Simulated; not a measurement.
# Electron bands of TiCo₃ by spin

TiCo₃ in the cubic space group Pm3̄m, a = 3.571 Å. An r²SCAN calculation by the program (a plane-wave cutoff of 500 eV and 10 × 10 × 10 k-points). The cell of 4 atoms carries a moment of 2.77 μB. Zero is the Fermi level, the same for both spins.

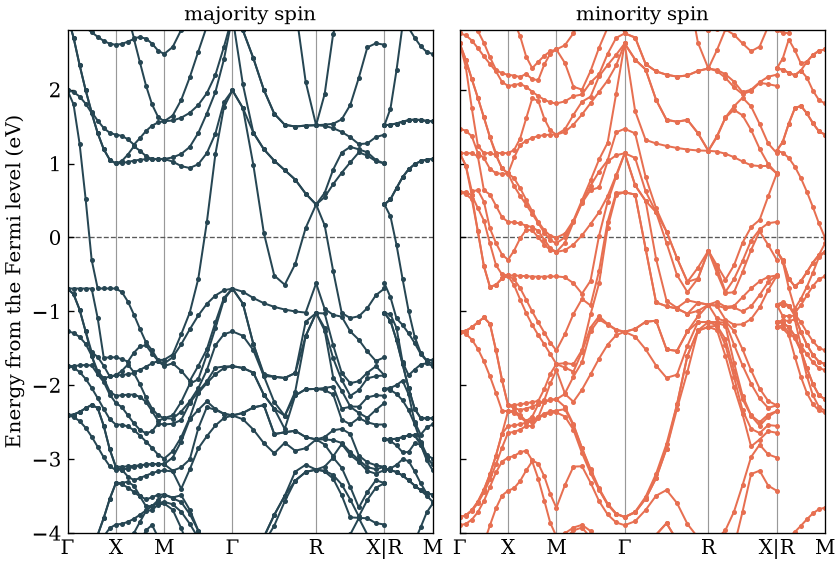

One majority band crosses the Fermi level. Six minority bands cross the Fermi level. The bands are those of this one magnetic state; whether another order of the moments lies lower isn't tested here.

Run time: 13 s on 4 threads of AMD EPYC 9R45 (Zen 5), shared host (SCF, states at listed k-points, bands and DOS, r2SCAN, spin-polarised, TiCo3, 4 atoms, k-mesh 10×10×10, cutoff 500 eV, dense mesh 14×14×14).
